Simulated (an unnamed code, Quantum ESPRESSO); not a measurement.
# Optical response of a layer of MoS2, part 4 of 4

Wanted: the polarisability per area and the absorbance of a MoS2 sheet. The cell is first relaxed with the unnamed code.

Quantum ESPRESSO 7.5; DFT, PBE, plane waves with norm-conserving potentials (PseudoDojo), scalar-relativistic, independent-particle optical response without local fields and without the non-local commutator.

So far. Step 3 (Ground state): There is a gap, 1.84 eV on this mesh (points off the mesh can give less), so no carriers' term is needed.

## 6. Dielectric function

The spectrum is a sum over vertical transitions between filled and empty bands at the fixed density, so many empty bands are needed.

This step: DFT, PBE, plane waves with norm-conserving potentials (PseudoDojo), scalar-relativistic, independent-particle optical response without local fields and without the non-local commutator (Quantum ESPRESSO 7.5).

epsilon.in

```
&inputpp
  prefix = 'x'
  outdir = './tmp'
  calculation = 'eps'
/
&energy_grid
  smeartype = 'gauss'
  intersmear = 0.4
  wmin = 0.0
  wmax = 15
  nw = 500
/
```

Command:

```console
$ mpirun -n 4 epsilon.x -nk 4 -in epsilon.in
```

What it wrote:

```text
[banner, memory and clock lines left out]

     Broadcasting variables...

     IMPORTANT: XC functional enforced from input :
     Exchange-correlation= PBE
                           (   1   4   3   4   0   0   0)
     Any further DFT definition will be discarded

     G-vector sticks info

     Fermi energy [eV] is: -0.73469
     The system is a dielectric...
     metallic system: redefining wmin =     0.000000

     Performing eps calculation...

     xx,yy,zz plasmon frequences [eV] are:    11.567492710   11.567492709   11.876438394
```

Read-outs, printed or worked out from the files:

| Quantity | Value |
| --- | --- |
| static polarisability along x | 8.263 Å |
| strongest absorbance peak | 2.849 eV |
| peak absorbance | 21.18 % |

Some rows of epsi_x.dat:

```text
# energy grid [eV]     epsi_x  epsi_y  epsi_z
#
    0.120240481    0.025816140    0.025816140    0.003909015
    0.841683367    0.229650049    0.229650049    0.029096365
    1.563126253    1.236855684    1.236855684    0.064225542
    2.284569138    4.041688797    4.041688797    0.136960766
    3.006012024    8.209603075    8.209603076    0.553654276
    3.727454910    5.523427503    5.523427503    1.363796741
    4.448897796    5.051290556    5.051290556    2.521634322
    5.170340681    4.131309666    4.131309666    6.300774333
    5.891783567    3.285014828    3.285014828    4.836944542
    6.613226453    2.129125949    2.129125949    2.390024935
    7.334669339    1.578632264    1.578632264    2.201143238
    8.056112224    0.939737186    0.939737186    3.043528450
    8.777555110    0.988732889    0.988732889    1.934303628
    9.498997996    1.333355656    1.333355656    2.882643004
   10.220440882    1.984931114    1.984931114    2.565625566
   10.941883768    2.043976397    2.043976397    1.666508159
   11.663326653    1.452335763    1.452335763    1.751132881
   12.384769539    1.293703104    1.293703104    1.490596510
   13.106212425    1.084213381    1.084213381    1.252422981
   13.827655311    1.009943035    1.009943035    0.941377952
   14.549098196    0.785141307    0.785141307    0.736273496
```

Values under the direct gap are tails of Lorentzian lines. The absorbance of the free sheet, E ∥ x or y by photon energy; read off at these points:

```
photon energy (eV)  absorbance of the free sheet, E ∥ x or y (%)
               0.0                                             0
               1.0                                         0.297
               2.0                                          5.44
               2.9                                          20.9
               3.0                                          19.2
               4.0                                          16.1
               4.3                                          18.3
               5.0                                          16.4
               6.0                                          15.6
               7.0                                          10.8
               8.0                                          7.05
               9.0                                          9.36
              10.0                                          12.7
              10.7                                          18.5
              11.0                                          17.2
              12.0                                          15.4
              13.0                                          12.0
              14.0                                          11.1
              15.0                                          10.0
```

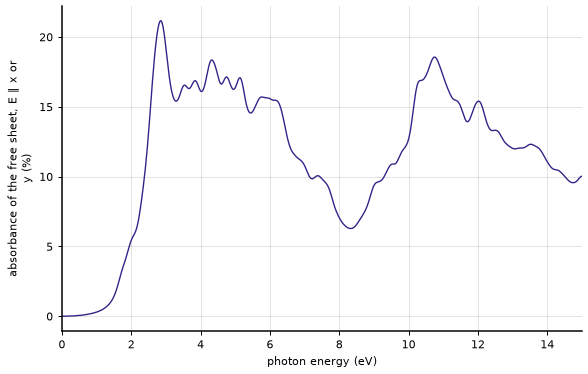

Absorbance of the free sheet, E ∥ x or y, plotted against photon energy.

Values under the direct gap are tails of Lorentzian lines. Table of Im polarisability per area, E ∥ x or y by photon energy; read off at these points:

```
photon energy (eV)  Im polarisability per area, E ∥ x or y (Å)
               0.0                                           0
               1.0                                       0.467
               2.0                                        4.54
               2.8                                        15.2
               3.0                                        12.6
               4.0                                        7.62
               5.0                                        6.21
               6.0                                        4.88
               7.0                                        2.72
               8.0                                        1.49
               9.0                                        1.81
              10.0                                        2.30
              10.7                                        3.37
              11.0                                        2.99
              12.0                                        2.41
              13.0                                        1.66
              14.0                                        1.41
              15.0                                        1.18
```

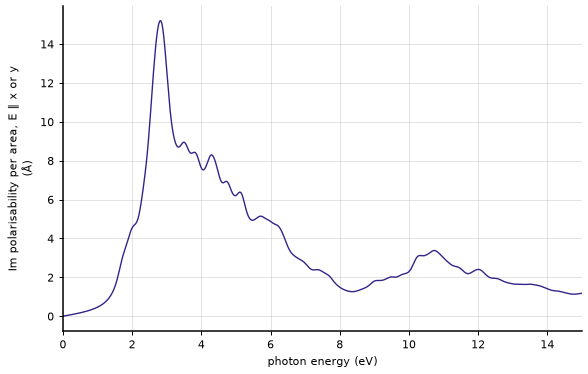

Im polarisability per area, E ∥ x or y, plotted against photon energy.

Table of Re polarisability per area, E ∥ x or y by photon energy:

```
photon energy (eV)  Re polarisability per area, E ∥ x or y (Å)
                 0                                        8.26
                 1                                        9.19
                 2                                        11.4
                 3                                        1.79
                 4                                       0.911
                 5                                      -0.790
                 6                                       -1.62
                 7                                       -1.89
                 8                                       -1.25
                 9                                       0.122
                10                                       0.535
                11                                       -1.13
                12                                       -1.23
                13                                       -1.37
                14                                       -1.49
                15                                       -1.36
```

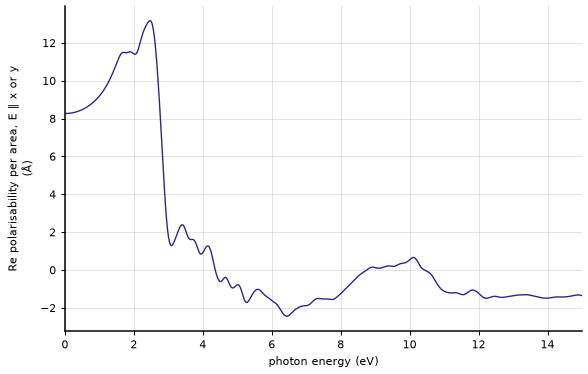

Re polarisability per area, E ∥ x or y, plotted against photon energy.

## 7. What came out

```
static polarisability along x : 8.26 Å
strongest absorbance peak     : 2.85 eV
peak absorbance               : 21.2 %
```

In words: At this level (PBE, independent particles) the MoS2 sheet has a static in-plane polarisability of 8.26 Å and absorbs 7.5 % of green light at normal incidence. In the base run the highest peak of the absorbance is 21.2 % of normally incident light, at 2.85 eV (E ∥ x, up to 15 eV). Excitons and phonon-assisted transitions are missing, and so are local fields; PBE gaps are as a rule too small, which pulls the onset down and the polarisability up. epsilon.x leaves out the commutator of the non-local potential, so its intensities are off, as a rule too high. The sum runs over mesh points, so small or evenly spaced maxima can still be ripples of the mesh. In the base run the cell is 19.1 Å high, and the in-plane polarisability is (ε − 1) times that height over 4π; a run in another cell uses its own height. The mesh misses the corner K of the hexagonal zone, so gaps read from it can be too wide where band edges lie there.

[Machine, clock, banner and «Message from routine» lines are left out of the logs.]

[Logs are printed without paths, hosts, clocks, repeated set-up lines and the standing remarks that a program may print on its own settings, such as how far it seeks lower states.]

[Hosts, paths, dates, database ids (printed as entryN), source tags and the programs' standing remarks are cut or masked in the printed files.]
